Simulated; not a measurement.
System: RuC$_{5}$, space group P-62m (No. 189), 6 atoms in the cell.

```cif
data_structure
_symmetry_space_group_name_H-M 'P-62m'
_symmetry_Int_Tables_number 189
_cell_length_a 3.7791
_cell_length_b 3.7791
_cell_length_c 4.4572
_cell_angle_alpha 90.000
_cell_angle_beta 90.000
_cell_angle_gamma 120.000
_cell_volume 55.13
loop_
_atom_site_label
_atom_site_type_symbol
_atom_site_symmetry_multiplicity
_atom_site_Wyckoff_symbol
_atom_site_fract_x
_atom_site_fract_y
_atom_site_fract_z
_atom_site_occupancy
Ru1 Ru 1 a 0.00000 0.00000 0.00000 1
C1 C 2 c 0.33333 0.66667 0.00000 1
C2 C 3 g 0.00000 0.77881 0.50000 1
```

Method: DFT PBE, scalar-relativistic, plane waves, PAW, no spin polarisation, 12×12×8 k mesh, Gaussian smearing of 0.1 eV.

What will the band structure look like? The path is Γ–M–K–Γ–A–L–H–A|L–M|H–K.

A metal: 2 bands cross the Fermi level along this path. The last band that the electron count would fill rises to 0.36 eV above the Fermi level between L and M, leaving holes there, and the next band dips to 0.69 eV below it at Γ, holding electrons: an overlap of 1.05 eV. Bands cross the Fermi level on Γ–M, M–K, K–Γ, Γ–A, A–L, L–H, H–A and L–M, and not on H–K. At Γ the nearest levels lie 0.69 eV below and 1.68 eV above the Fermi level.

The structure is an invented one, so it need not be a known or stable phase.

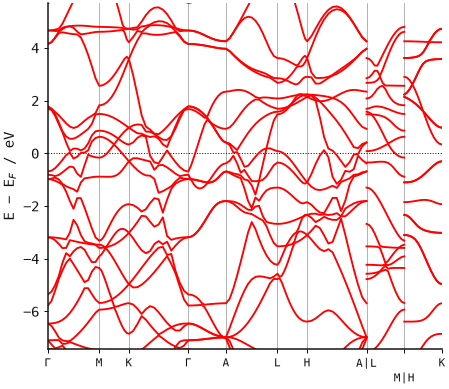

Band structure. Energies are counted from the Fermi level.

The PBE single point behind this (6 atoms in its input) took 55 s of wall time on one thread of Intel Xeon 6975P-C (Granite Rapids), with a peak memory of 0.47 GiB. Command: `dft run input.yaml --threads 1 --pin off --max-ram 2560MiB --backend cpu --events-out ev --progress --plain --runs-dir out`. The host was shared with other jobs. The program was a development build.
